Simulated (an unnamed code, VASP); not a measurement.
**AlAs in two plane-wave programs**

Wanted: the spread between two codes on one cell, functional and k mesh. The cell is a member of a volume series, scaled by 0.985 from a relaxed one, so a pressure remains.

Program: the unnamed code. Level of theory: plane waves, with VASP 6.6.1 beside it; single point at HSE06. Results are calculated unless marked as measured.

**1. Set-up**

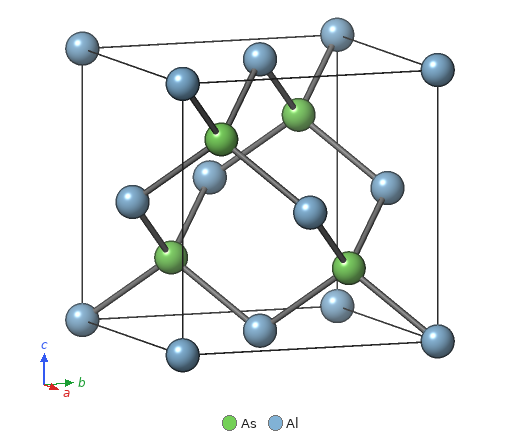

The cell as given, slightly off an axis (arsenic green, aluminium light blue). This picture shows the conventional cell, with its axes. Bonds to atoms that aren't drawn are left out. Some periodic images of atoms are drawn too.

As a file:

```cif
data_structure
_symmetry_space_group_name_H-M 'F-43m'
_symmetry_Int_Tables_number 216
_cell_length_a 5.6545
_cell_length_b 5.6545
_cell_length_c 5.6545
_cell_angle_alpha 90.000
_cell_angle_beta 90.000
_cell_angle_gamma 90.000
_cell_volume 180.79
loop_
_atom_site_label
_atom_site_type_symbol
_atom_site_symmetry_multiplicity
_atom_site_Wyckoff_symbol
_atom_site_fract_x
_atom_site_fract_y
_atom_site_fract_z
_atom_site_occupancy
As1 As 4 c 0.25000 0.25000 0.25000 1
Al1 Al 4 a 0.00000 0.00000 0.00000 1
```

**2. The unnamed code: single point, HSE06**

The unnamed code runs on its default PAW (the set named soft_2) files.

A single point gives forces, pressure and levels at one fixed geometry, so differences don't come from the geometry; what else differs is listed under the comparison.

The input, input.yaml:

```yaml
crystal:
  lattice:
    - [0.0, 2.82723642, 2.82723642]
    - [2.82723642, 0.0, 2.82723642]
    - [2.82723642, 2.82723642, 0.0]
  atoms:
    - { symbol: As, position: [0.75, 0.75, 0.75] }
    - { symbol: Al, position: [0.0, 0.0, 0.0] }
hamiltonian:
  xc: { exchange: pbe, correlation: pbe, exx: { coeff: 0.25, omega: 0.2 } }
  pseudopotentials: { kind: paw }
kpoints:
  mp_grid: { grid: [4, 4, 4] }
scf:
  occupations: { method: gaussian, width: 0.03 }
  n_extra_bands: 4
output:
  forces: true
  stress: true
  eigenvalues: true
```

Command:

```console
$ dft run input.yaml --threads 4 --pin off --max-ram 9216MiB --backend cpu --events-out ev --progress --plain --runs-dir out
```

Numbers of over 12 decimals in the logs are rounded to 6 here.

Log:

```text
Warning: output.stress: scf.convergence.dr2_threshold = 1e-7 eV (the SCF's general default) is looser than the 2e-10 eV advised for a printed stress (1e-10 eV for each atom of the cell: 2). What an SCF threshold leaves in a stress goes as its square root, and in the free energy as the threshold itself, and one threshold admits the most on a small cell: [figures from the program's tests cut] Set scf.convergence.dr2_threshold to 2e-10 eV or tighter. The threshold is an SCF's pass mark: one that does not reach it within its budget of iterations ends unconverged, or closes short of it on a stop that the run arms, and scf.convergence.dr2_threshold's page says what that costs each kind of run
Warning: output.stress: scf.exx.energy_threshold = 1e-6 eV is looser than the 2e-8 eV advised for a stress under a hybrid functional (1e-8 eV for each atom of the cell: 2). Every SCF of the exchange loop can meet its threshold on dr2 while the loop round them stops early: no threshold on dr2 bounds what that leaves in the stress. Set scf.exx.energy_threshold to 2e-8 eV or tighter. The threshold is the loop's pass mark: a loop that does not reach it within its budget of cycles ends unconverged, and scf.exx.energy_threshold's page has the law
scf.n_extra_bands = 4 over 9 filled bands (N_el = 18.0): the run solves 13 bands
Engine: dft, aarch64-unknown-linux-gnu
Pseudopotentials: kind: paw
Pseudopotential: As, paw, valence charge 15, recommended cutoff 420 eV (normal), As.paw
Pseudopotential: Al, paw, valence charge 3, recommended cutoff 420 eV (normal), Al.paw
Functional definition: unnamed
  parameter a_1 = 0.25
  parameter omega_1 = 0.2/angstrom
  exchange = pbe_x + (-a_1)*pbe_x_sr(omega_1) + a_1*exact_x_sr(omega_1)
  correlation = pbe_c
Crystal: 2 atoms, lattice volume = 45.198 Å³
Basis set: ecut = 420 eV, 893 PW (Γ), exchange–correlation on 54×54×54 points (8 copies of the dense FFT grid, shifted against one another)
Bands: 13, of which v1, the nominal top of the filled ones, is band 9 counted from 1 (8 counted from 0)
Symmetry: 24 space group operations
Space group: F-43m (ITA 216), of the structure as read, at distance tolerance 3.6e-5 Å
k-points: 8 of 64 (time reversal used)
Non-local potential: As, projectors of the file, l = 0: 2, l = 1: 2, l = 2: 3, l = 3: 1
Non-local potential: Al, projectors of the file, l = 0: 2, l = 1: 2, l = 2: 1
PAW form: soft (Blöchl's): semilocal exchange-correlation on the pseudo side does not see the compensation charge
PAW frozen core: As, regenerated for the run's functional, and the local potential with it (the file was generated under x = pbe(κ = 0.804, μ = 0.219515), c = pbe(β = 0.066725))
PAW frozen core: Al, regenerated for the run's functional, and the local potential with it (the file was generated under x = pbe(κ = 0.804, μ = 0.219515), c = pbe(β = 0.066725))
PAW one-centre angular grid: As, 590 points (default); XC on 64 Gauss nodes
PAW one-centre angular grid: Al, 110 points (default); XC on 64 Gauss nodes
Initial density: superposition of atomic densities (neutral atoms: chi_scale 0, normalization atom), corrected by the library's trained network
Initial wavefunctions: pseudopotential atomic-orbital guess
Functional: x = pbe(κ = 0.804, μ = 0.219515), c = pbe(β = 0.066725), warm-up for x = pbe(κ = 0.804, μ = 0.219515) + 0.25 (exact − pbe) at short range (hse, ω = 0.2 Å⁻¹), c = pbe(β = 0.066725)
SCF iter   1: F=—  HF=-5394.481464 eV  |F-HF|=—  |Δ(HF+E_count)|=         —  Δρ=7.35e-4  dr2=1.44e-4  ethr=1.77e-3  ⟨swp⟩=2.0  Hψ=648  notcnv=0
preconditioner: auto → none  [insulator: Δε(μ)=1.413 eV  Ē_g=9.853 eV  σ=0.030 eV  W_gap=1.00  n_scr=14 (ndim 8)  ℏωp=15.6 eV  f_vac=0.006  D(μ)=0.00/eV (n_scr^D=0)]
SCF iter   2: F=-5394.481553 eV  HF=-5394.481512 eV  |F-HF|=4.03e-5  |Δ(HF+E_count)|=   4.86e-5  Δρ=3.25e-4  dr2=2.43e-5  ethr=7.99e-7  ⟨swp⟩=3.5  Hψ=260  notcnv=0  defer=1
SCF 1 stopped early in 2 iterations: F = -5394.481553 eV  dr2 = 2.43e-5
  greatest PAW one-centre occupation: 0.999 electrons in one spin orbital (limit 2), on the As atom at site 0 (counted from 0), in its partial waves of l = 2
Initial density: handed on by an earlier stage of this run
Initial wavefunctions: those handed on with the density
Functional: x = pbe(κ = 0.804, μ = 0.219515) + 0.25 (exact − pbe) at short range (hse, ω = 0.2 Å⁻¹), c = pbe(β = 0.066725)
Exchange kernel: α = 0.2500, screened, ω = 0.2000 Å⁻¹, Wigner–Seitz truncation, v(0) = 1102.7065 eV·Å³, q-mesh 4×4×4, nearest image of the exchange supercell L = 15.99 Å, pair-density grid 15×15×15, without the augmentation charges, whose exchange is taken in its separable form by FFT convolution over the k-point mesh (sized by the pseudopotential files, 24×24×24 at the most), smooth part of the exact exchange by density-matrix convolution
Frozen-core exchange: fock
SCF iter   1: F=—  HF=-5396.234053 eV  |F-HF|=—  |Δ(HF+E_count)|=         —  Δρ=4.31e-3  dr2=5.68e-3  ethr=1.35e-6  ⟨swp⟩=6.5  Hψ=538  notcnv=0
preconditioner: auto → none  [insulator: Δε(μ)=2.089 eV  Ē_g=11.230 eV  σ=0.030 eV  W_gap=1.00  n_scr=14 (ndim 8)  ℏωp=15.6 eV  f_vac=0.006  D(μ)=0.00/eV (n_scr^D=0)]
SCF iter   2: F=—  HF=-5396.226287 eV  |F-HF|=—  |Δ(HF+E_count)|=   7.77e-3  Δρ=2.09e-3  dr2=1.36e-3  ethr=1.35e-6  ⟨swp⟩=4.0  Hψ=381  notcnv=0
SCF iter   3: F=—  HF=-5396.226077 eV  |F-HF|=—  |Δ(HF+E_count)|=   2.11e-4  Δρ=9.22e-4  dr2=4.09e-4  ethr=1.35e-6  ⟨swp⟩=3.1  Hψ=206  notcnv=0
SCF iter   4: F=—  HF=-5396.229834 eV  |F-HF|=—  |Δ(HF+E_count)|=   3.76e-3  Δρ=7.10e-4  dr2=8.50e-5  ethr=7.64e-7  ⟨swp⟩=4.1  Hψ=328  notcnv=0
iter 5 solved again at ethr=4.29e-8 eV; its pass at ethr=4.57e-7 eV (dr2=7.71e-6 eV) is discarded
SCF iter   5: F=—  HF=-5396.229792 eV  |F-HF|=—  |Δ(HF+E_count)|=   4.18e-5  Δρ=2.14e-4  dr2=1.04e-5  ethr=4.29e-8  ⟨swp⟩=2.0  Hψ=403  notcnv=0
SCF iter   6: F=-5396.229788 eV  HF=-5396.229788 eV  |F-HF|=1.69e-7  |Δ(HF+E_count)|=   4.24e-6  Δρ=3.55e-5  dr2=3.95e-6  ethr=4.24e-8  ⟨swp⟩=3.0  Hψ=218  notcnv=0
SCF 2 stopped early in 6 iterations: F = -5396.229788 eV  dr2 = 3.95e-6
hybrid outer 1: dexx = +4.307e-3 eV, tail = 4.75e-5 eV
Exchange kernel: α = 0.2500, screened, ω = 0.2000 Å⁻¹, Wigner–Seitz truncation, v(0) = 1102.7065 eV·Å³, q-mesh 4×4×4, nearest image of the exchange supercell L = 15.99 Å, pair-density grid 15×15×15, without the augmentation charges, whose exchange is taken in its separable form by FFT convolution over the k-point mesh (sized by the pseudopotential files, 24×24×24 at the most), smooth part of the exact exchange by density-matrix convolution
Frozen-core exchange: fock
SCF iter   1: F=—  HF=-5396.230051 eV  |F-HF|=—  |Δ(HF+E_count)|=         —  Δρ=7.66e-5  dr2=1.37e-6  ethr=1.32e-6  ⟨swp⟩=3.9  Hψ=249  notcnv=0
preconditioner: auto → none  [insulator: Δε(μ)=2.101 eV  Ē_g=11.226 eV  σ=0.030 eV  W_gap=1.00  n_scr=14 (ndim 8)  ℏωp=15.6 eV  f_vac=0.009  D(μ)=0.00/eV (n_scr^D=0)]
SCF iter   2: F=—  HF=-5396.230052 eV  |F-HF|=—  |Δ(HF+E_count)|=   2.60e-7  Δρ=1.18e-5  dr2=1.49e-7  ethr=6.19e-9  ⟨swp⟩=4.0  Hψ=297  notcnv=0
SCF iter   3: F=—  HF=-5396.230053 eV  |F-HF|=—  |Δ(HF+E_count)|=   1.22e-6  Δρ=1.28e-5  dr2=4.99e-8  ethr=1.24e-10  ⟨swp⟩=4.2  Hψ=340  notcnv=0
SCF iter   4: F=-5396.230053 eV  HF=-5396.230053 eV  |F-HF|=3.17e-10  |Δ(HF+E_count)|=   1.46e-8  Δρ=8.63e-7  dr2=3.18e-9  ethr=1.24e-10  ⟨swp⟩=3.0  Hψ=208  notcnv=0
SCF 3 converged in 4 iterations: F = -5396.230053 eV  dr2 = 3.18e-9
  Residual-converged pass: ⟨swp⟩=3.0  Hψ=238  notcnv=0  max |occ|·‖R‖ = 2.3e-6 eV (tolerance 2.4e-6 eV)  dr2=3.11e-9  dr2_onsite=1.53e-11  max |Δocc| = 0.0e0
hybrid outer 2: dexx = +1.431e-6 eV, tail = 2.80e-8 eV, Δε = 3.00e-3 eV (about 1.11e-4 eV left of the loop's levels)
hybrid SCF converged: 2 outer / 10 inner (+2 warm-up), last move |dexx| = 1.43e-6 eV, tail = 2.80e-8 eV
Stability not checked: this state was not tested for a lower state beside it, because the functional holds exact exchange (a hybrid, or Hartree-Fock), whose exchange loop this test does not read (fock_operator; see scf.lower_state_search)
Free energy (F): -5396.230053 eV
Frozen-core exchange: fock
Harris-Foulkes:  -5396.230053 eV  (|F-HF|=3.17e-10)
Internal energy: -5396.230053 eV  (E = F + TS)
E sigma→0 (E₀):  -5396.230053 eV
Fermi energy:    7.014024 eV
--- Per-component energies (eV) ---
  E_band       = -310.096328
  E_kinetic    = 126.656575
  E_local      = -2112.748078  (includes V_loc(G=0)·N_el)
  E_nonlocal   = -660.955116
  E_hartree    = 1132.158819
  E_xc         = -96.588179
  E_vxc        = -87.698374  (∫ρ·V_xc dr)
  E_exx        = -65.276368  (= α·E_x^exact, valence–valence)
  E_paw        = -2260.707025  (= ΣΔE_a)
  E_vpaw       = 290.882085  (= ΣTr[D̂ρ^β])
  E_aug_tail   = 0.000006  (compensation charges beyond the density's cutoff)
  E_ewald      = -1457.965649
  E_core_change = -0.805040  (= ΣΔE_core)
  E_smearing   = -0.000000  (= −TS)
  E_closure    = 0.000002  (closes the sum)
  Σ components = -5396.230053   (vs F -5396.230053, Δ=-9.09e-13)
--- Forces (eV/Å), atoms counted from 1 ---
  atom   1  As     0.00000000     0.00000000     0.00000000
  atom   2  Al    -0.00000000     0.00000000     0.00000000
  max |Σ_I F_I| component: 1.83e-16 eV/Å
--- Stress (GPa, compression-positive) ---
        1.437400       0.000000      -0.000000
        0.000000       1.437400       0.000000
       -0.000000       0.000000       1.437400
  P = ⅓ Tr σ = 1.4374 GPa (14.374 kbar)
--- Band table (eV; the first three rows and the last of 8) ---
  k-point 0: bands = [... 5 lower, -7.0961, 5.9634, 5.9634, 5.9634, 8.9999, 11.1521, 11.1521, 11.1521]
  k-point 1: bands = [... 5 lower, -6.4454, 2.3246, 5.4475, 5.4475, 9.4670, 11.8112, 11.8112, 13.4885]
  k-point 2: bands = [... 5 lower, -5.4821, -0.1602, 5.0624, 5.0624, 8.9507, 11.5309, 11.5309, 14.6905]
  k-point 7: bands = [... 5 lower, -4.8137, 0.3856, 2.5024, 2.9154, 11.0796, 12.6637, 12.7184, 12.9175]
```

It took 5.1 s on 4 threads of Arm Neoverse V1, shared host; peak memory 0.62 GiB.

The column dr2 measures how far the density is from self-consistency, as an energy; F and HF (Harris–Foulkes) agree once it is small.

The run ends at a pressure of 1.44 GPa.

**3. VASP: single point, HSE06**

The same cell, functional, mesh and smearing now go to VASP, with its own data sets and cutoff.

Lines of VASP's logs that name or quote its potential files are left out.

The input asks for a relaxation, which ended at its first step since no free force or stress exceeded the threshold; so it serves as a single point.

The input, INCAR:

```
SYSTEM = AlAs
PREC = Accurate
ENCUT = 450
EDIFF = 1E-06
NELM = 100
ISMEAR = 0
SIGMA = 0.03
LREAL = .FALSE.
ALGO = Normal
LHFCALC = .TRUE.
AEXX = 0.25
GGA = PE
HFSCREEN = 0.2
LASPH = .TRUE.
NBANDS = 10
PRECFOCK = Fast
LORBIT = 11
LWAVE = .FALSE.
LCHARG = .FALSE.
KPAR = 8
IBRION = 2
NSW = 30
ISIF = 4
EDIFFG = -0.01
```

The input, POSCAR:

```
AlAs
1.0
    0.0000000000      2.8272364175      2.8272364175
    2.8272364175      0.0000000000      2.8272364175
    2.8272364175      2.8272364175      0.0000000000
As Al
1 1
Direct
    0.7500000000      0.7500000000      0.7500000000
    0.0000000000      0.0000000000      0.0000000000
```

The input, KPOINTS:

```
Automatic mesh
0
Gamma
4 4 4
0 0 0
```

Potentials, in the order of the species: As and Al (PBE family, release 64).

Command:

```console
$ mpirun -np 8 vasp_std
```

Log:

```text
[banner, memory and clock lines left out]
running    8 mpi-ranks, on    1 nodes
 distrk:  each k-point on    1 cores,    8 groups
 distr:  one band on    1 cores,    1 groups

 POSCAR found type information on POSCAR AsAl
 POSCAR found :  2 types and       2 ions
|                                                                             |
|           W    W    AA    RRRRR   N    N  II  N    N   GGGG   !!!           |
|           W    W   A  A   R    R  NN   N  II  NN   N  G    G  !!!           |
|           W    W  A    A  R    R  N N  N  II  N N  N  G       !!!           |
|           W WW W  AAAAAA  RRRRR   N  N N  II  N  N N  G  GGG   !            |
|           WW  WW  A    A  R   R   N   NN  II  N   NN  G    G                |
|           W    W  A    A  R    R  N    N  II  N    N   GGGG   !!!           |
|                                                                             |
|     For optimal performance we recommend to set                             |
|       NCORE = 2 up to number-of-cores-per-socket                            |
|     NCORE specifies how many cores store one orbital (NPAR=cpu/NCORE).      |
|     This setting can greatly improve the performance of VASP for DFT.       |
|     The default, NCORE=1 might be grossly inefficient on modern             |
|     multi-core architectures or massively parallel machines. Do your        |
|     Unfortunately you need to use the default for GW and RPA                |
|     calculations (for HF NCORE is supported but not extensively tested      |
|     yet).                                                                   |
|                                                                             |

 LDA part: xc-table for (Slater+PW92), standard interpolation
 found WAVECAR, reading the header
 POSCAR, INCAR and KPOINTS ok, starting setup
 FFT: planning ... GRIDC
 FFT: planning ... GRID_SOFT
 FFT: planning ... GRID
 reading WAVECAR
 the WAVECAR file was read successfully
 initial charge from wavefunction
 entering main loop
       N       E                     dE             d eps       ncg     rms          rms(c)
DAV:   1    -0.108964802542E+02   -0.10896E+02   -0.76317E-01   204   0.498E+00    0.892E+00
DAV:   2    -0.109011311606E+02   -0.46509E-02   -0.10183E-02   170   0.644E-01    0.575E+00
DAV:   3    -0.109002345358E+02    0.89662E-03   -0.31433E-04   178   0.129E-01    0.348E+00
DAV:   4    -0.108998806058E+02    0.35393E-03   -0.81878E-05   174   0.574E-02    0.204E+00
DAV:   5    -0.108997640972E+02    0.11651E-03   -0.33377E-05   180   0.364E-02    0.118E+00
DAV:   6    -0.108997268324E+02    0.37265E-04   -0.11946E-05   178   0.223E-02    0.679E-01
DAV:   7    -0.108997160393E+02    0.10793E-04   -0.45933E-06   186   0.139E-02    0.388E-01
DAV:   8    -0.108997136324E+02    0.24069E-05   -0.17509E-06   164   0.863E-03    0.222E-01
DAV:   9    -0.108997131531E+02    0.47929E-06   -0.67539E-07   128   0.555E-03
   1 F= -.10899713E+02 E0= -.10899713E+02  d E =-.108997E+02
 curvature:   0.00 expect dE= 0.000E+00 dE for cont linesearch  0.000E+00
 trial: gam= 0.00000 g(F)=  0.298E-45 g(S)=  0.242E-33 ort = 0.000E+00 (trialstep = 0.100E+01)
 search vector abs. value=  0.100E-09
 reached required accuracy - stopping structural energy minimisation
```

Hardware: 8 MPI ranks of Intel Xeon 6975P-C (Granite Rapids), shared host.

Parts of OUTCAR (step 3):

```text
ion  position               nearest neighbor table
   1  0.750  0.750  0.750-   2 2.45   2 2.45   2 2.45   2 2.45
   2  0.000  0.000  0.000-   1 2.45   1 2.45   1 2.45   1 2.45

  LATTYP: Found a face centered cubic cell.
 ALAT       =     5.6544728350

 Subroutine GETGRP returns: Found 24 space group operations
 (whereof 24 operations were pure point group operations)

The static configuration has the point symmetry T_d .

 Found      8 irreducible k-points:

   k-points           NKPTS =      8   k-points in BZ     NKDIM =     64   number of bands    NBANDS=     10

   dimension x,y,z NGX =    28 NGY =   28 NGZ =   28
   dimension x,y,z NGXF=    56 NGYF=   56 NGZF=   56

   ENCUT  =  450.0 eV  33.07 Ry    5.75 a.u.   6.92  6.92  6.92*2*pi/ulx,y,z

   NELECT =       8.0000    total number of electrons

 k-points in reciprocal lattice and weights: Automatic mesh
   0.00000000  0.00000000  0.00000000       0.016
   0.25000000  0.00000000  0.00000000       0.125
   0.50000000  0.00000000  0.00000000       0.062
   0.25000000  0.25000000  0.00000000       0.094
   0.50000000  0.25000000  0.00000000       0.375
  -0.25000000  0.25000000  0.00000000       0.188
   0.50000000  0.50000000  0.00000000       0.047
  -0.25000000  0.50000000  0.25000000       0.094

  exchange ACFDT corr.  =         0.00000000  see jH, gK, PRB 81, 115126

 average (electrostatic) potential at core
       1 -45.7329       2 -72.2652

 E-fermi :   3.6541

 k-point     1 :       0.0000    0.0000    0.0000
  band No.  band energies     occupation
      1      -9.6284      2.00000
      2       3.4587      2.00000
      3       3.4587      2.00000
      4       3.4587      2.00000
      5       6.4742      0.00000
      6       8.6360      0.00000
      7       8.6360      0.00000
      8       8.6360      0.00000
      9      13.3982      0.00000
    ...

 k-point     2 :       0.2500    0.0000    0.0000
  band No.  band energies     occupation
      1      -8.9772      2.00000
      2      -0.1886      2.00000
      3       2.9405      2.00000
      4       2.9405      2.00000
      5       6.9483      0.00000
      6       9.3012      0.00000
      7       9.3012      0.00000
      8      10.9716      0.00000
      9      12.8168      0.00000
    ...

 k-point     3 :       0.5000    0.0000    0.0000
  band No.  band energies     occupation
      1      -8.0144      2.00000
      2      -2.6754      2.00000
      3       2.5542      2.00000
      4       2.5542      2.00000
      5       6.4334      0.00000
      6       9.0309      0.00000
      7       9.0309      0.00000
      8      12.1994      0.00000
      9      15.8958      0.00000
    ...

  Total        0.3368067      0.3368067      0.3368067      0.0000000      0.0000000     -0.0000000
  in kB       11.9391913     11.9391913     11.9391913      0.0000000      0.0000000     -0.0000000
  external PRESSURE =      11.9391913 kB  Pullay stress =       0.0000000 kB

  energy-cutoff  :      450.00
  volume of cell :       45.20
      direct lattice vectors                 reciprocal lattice vectors
     0.000000000  2.827236417  2.827236417    -0.176851146  0.176851146  0.176851146
     2.827236417  0.000000000  2.827236417     0.176851146 -0.176851146  0.176851146
     2.827236417  2.827236417  0.000000000     0.176851146  0.176851146 -0.176851146

 POSITION                                       TOTAL-FORCE (eV/Angst)
 -----------------------------------------------------------------------------------
      4.24085      4.24085      4.24085        -0.000000     -0.000000     -0.000000
      0.00000      0.00000      0.00000         0.000000      0.000000      0.000000
 -----------------------------------------------------------------------------------
    total drift:                                0.000001      0.000000      0.000000

  FREE ENERGIE OF THE ION-ELECTRON SYSTEM (eV)
  ---------------------------------------------------
  free  energy   TOTEN  =       -10.8997131531 eV

  energy  without entropy=      -10.8997131531  energy(sigma->0) =      -10.89971315

 reached required accuracy - stopping structural energy minimisation

 total charge
# of ion       s       p       d       tot
------------------------------------------
    1        1.198   1.749   0.025   2.972
    2        0.451   0.388   0.000   0.839
--------------------------------------------------
tot          1.650   2.137   0.025   3.811

[... 3 further parts left out ...]
```

**4. Side by side**

Known differences besides the PAW data sets themselves: exact exchange at q = 0 is treated differently, which shows on coarse meshes; VASP keeps PBE cores, the unnamed code makes them for the functional; the data sets hold 18 valence electrons in the unnamed code (default PAW (the set named soft_2) files) and 8 in VASP; the cutoff is 420 eV in the unnamed code and 450 eV in VASP; VASP takes a coarser grid for exact exchange (PRECFOCK = Fast). Total energies have different zeros and are not compared.

The two programs side by side:

```csv
quantity,unnamed code,VASP,difference
pressure (GPa),1.44,1.19,+0.24
gap on the k mesh (eV),2.101,2.112,-0.011
```

**5. Outcome**

| Property | Result |
| --- | --- |
| difference in gap on the k mesh (single point, HSE06, volume scaled by 0.985) | -0.011 eV |

The difference in gap on the k mesh is -0.011 eV (single point, HSE06), within the 0.08 eV picked in this series as the mark of a large difference. How closely two codes agree says nothing of how well the functional describes the real material.

[Lines on the potential files, build, host, timing and source positions are cut from VASP's logs without a mark.]

[Logs are printed without paths, hosts, clocks, repeated set-up lines and the standing remarks that a program may print on its own settings, such as how far it seeks lower states.]

[Hosts, paths, dates, database ids (printed as entryN), source tags and the programs' standing remarks are cut or masked in the printed files.]
